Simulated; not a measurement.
# Bands of GaCuSe₂ along high-symmetry lines, by element

GaCuSe₂, tetragonal, space group I4̄2d (No. 122); a = 5.619 Å and c = 11.026 Å. A PBE calculation with spin–orbit coupling by the program (a plane-wave cutoff of 600 eV and 12 × 12 × 12 k-points). The size of the dots shows how much of each state lies on each element, as shares of the weight projected on atoms.

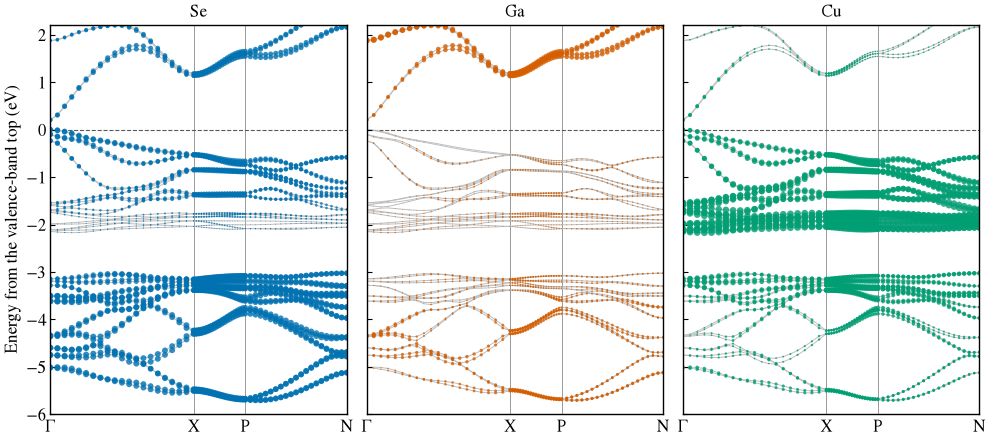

At the valence-band top, at Γ, 60 % of the weight lies on Se and 40 % on Cu. At the conduction-band bottom, at Γ, 40 % of the weight lies on Se, 30 % on Ga and 29 % on Cu. Both band edges lie at Γ on this path. The smallest gap on the path, 0.21 eV, is a vertical one to within 0.01 eV. Gaps from PBE tend to fall short of measured ones, often by a third or more.

Cost of the run (SCF and bands, PBE, spin-orbit, GaCuSe2, 8 atoms, k-mesh 12×12×12, cutoff 600 eV): 18 min of wall time on 4 threads of Arm Neoverse V2, shared host.
